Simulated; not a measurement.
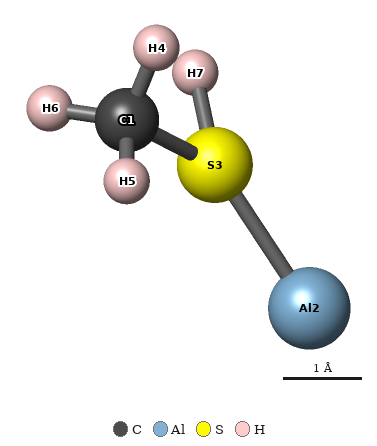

**Figure 1.** The structure (ball-and-stick view, seen at a tilt; atoms are numbered from 1 in the order of the input). Sticks mark near contacts. Bond lengths as drawn: Al–S 2.24 Å, C–H 1.09 to 1.10 Å, C–S 1.85 Å and H–S 1.41 Å.

**Run report: CH4AlS (charge −1), single-point calculation**

- system: CH4AlS, charge −1
- method: RKS B3LYP-D4/def2-TZVPPD

The geometry comes from this level: PBE0-D4/def2-TZVPD.

## Input
```yaml
crystal:
  periodic: [false, false, false]
  atoms:
    - {symbol: C, position_ang: [-0.672908, 0.496782, -0.250903]}
    - {symbol: Al, position_ang: [0.961503, -2.216787, 1.779505]}
    - {symbol: S, position_ang: [0.753266, -0.559045, 0.283251]}
    - {symbol: H, position_ang: [-0.446397, 1.548425, -0.046127]}
    - {symbol: H, position_ang: [-1.529649, 0.162459, 0.337601]}
    - {symbol: H, position_ang: [-0.854864, 0.351564, -1.320974]}
    - {symbol: H, position_ang: [1.582529, 0.129188, -0.631744]}
basis:
  gaussian: {orbitals: "def2-TZVPPD.json"}
total_charge: -1
hamiltonian: {xc: {name: B3LYP}, dispersion: d4}
```

Run on 2 threads of Intel Xeon @ 2.50GHz, 11 GiB of memory available, shared host.

Run as:
```bash
dft run in.yaml --threads 2 --pin off --events-out ev --progress --plain --max-ram 4352MiB
```

## The program's output
```
Functional definition: B3LYP
  name "B3LYP"
  cite "Stephens, Devlin, Chabalowski & Frisch, J. Phys. Chem. 98, 11623 (1994) doi:10.1021/j100096a001"
  cite "Becke, Phys. Rev. A 38, 3098 (1988) doi:10.1103/PhysRevA.38.3098"
  cite "Lee, Yang & Parr, Phys. Rev. B 37, 785 (1988) doi:10.1103/PhysRevB.37.785"
  cite "Vosko, Wilk & Nusair, Can. J. Phys. 58, 1200 (1980) doi:10.1139/p80-159"
  parameter a0 = 0.2
  parameter ax = 0.72
  parameter ac = 0.81
  exchange = (1 - a0 - ax)*slater_x + ax*b88_x + a0*exact_x
  correlation = (1 - ac)*vwn_rpa_c + ac*lyp_c
1062 factors; their error is unknown
mean field evaluation 1: about -18532.6767 eV, gradient 3.0e1 eV
mean field evaluation 2: about -18528.5658 eV, gradient 4.6e1 eV
mean field evaluation 4: about -18535.3350 eV, gradient 3.8e0 eV
mean field evaluation 8: about -18535.4146 eV, gradient 3.9e-1 eV
mean field evaluation 16: about -18535.4148 eV, gradient 6.0e-5 eV
mean field -18535.41482851 eV, -681.1639311923 hartree, gradient 6.0e-5 eV, S^2 0.000000; 0 other end points of the search recorded, 0 dependent functions left out
reference -18535.41505562 eV, -681.1639395385 hartree; 20, 20 occupied and 184, 184 virtual orbitals, 1062 factors
Total energy: -18535.71324347 eV, -681.1748977397 hartree
```

## Results in brief

```tsv
quantity	value
outcome	converged
total energy	−18535.7132 eV
mean-field energy	−18535.4151 eV
dispersion energy	−0.2982 eV
SCF solution under orbital rotations	stable
wall time	4.7 s (CPU time 8.9 s)
peak memory	0.35 GiB
```
